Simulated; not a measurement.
# CrPbO₃: spin-wave dispersion

CrPbO₃ in the cubic space group Pm3̄m, a = 4.011 Å. Magnons computed with PBEsol with a Hubbard term (U − J = 3.5 eV on Cr, a chosen value on which the result depends), from exchange couplings between the atomic moments.

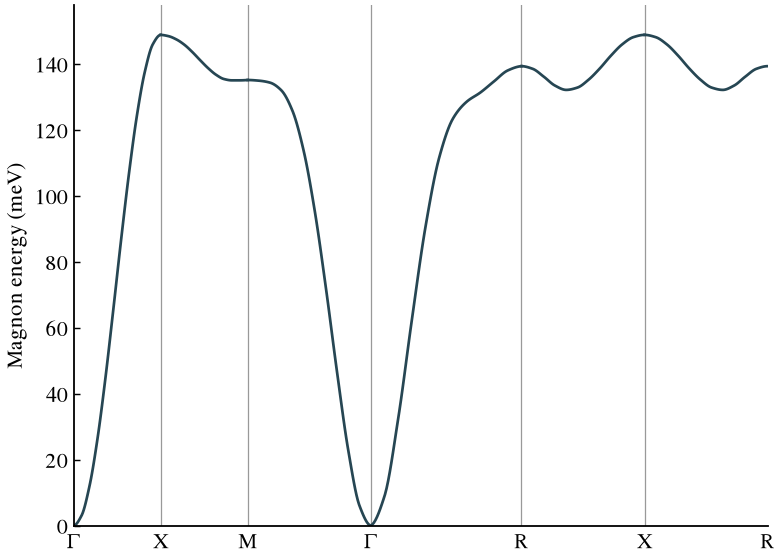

The order computed is ferromagnetic, with moments of 2.21 μB on Cr. It is the lowest of the few orders that were tried for this material, which needn't be the order found in nature. The one branch reaches up to 148.9 meV, at X. From Γ towards X the lowest branch starts as the square of the wavevector, as it should in a ferromagnet; the stiffness in that direction is about 600 meV Å². Spin–orbit coupling, which would open a small gap at Γ, and the damping by electron–hole excitations are left out. In a metal that damping can wash out the upper part of the spectrum.

The run (SCF, exchange couplings and bands, from a saved state, PBEsol+U, spin-polarised, CrPbO3, 5 atoms, k-mesh 8×8×8, cutoff 420 eV) took 37 s on 4 threads of Intel Xeon Platinum 8375C at 2.90GHz (Ice Lake), shared host. The earlier runs whose files it reads are not counted.
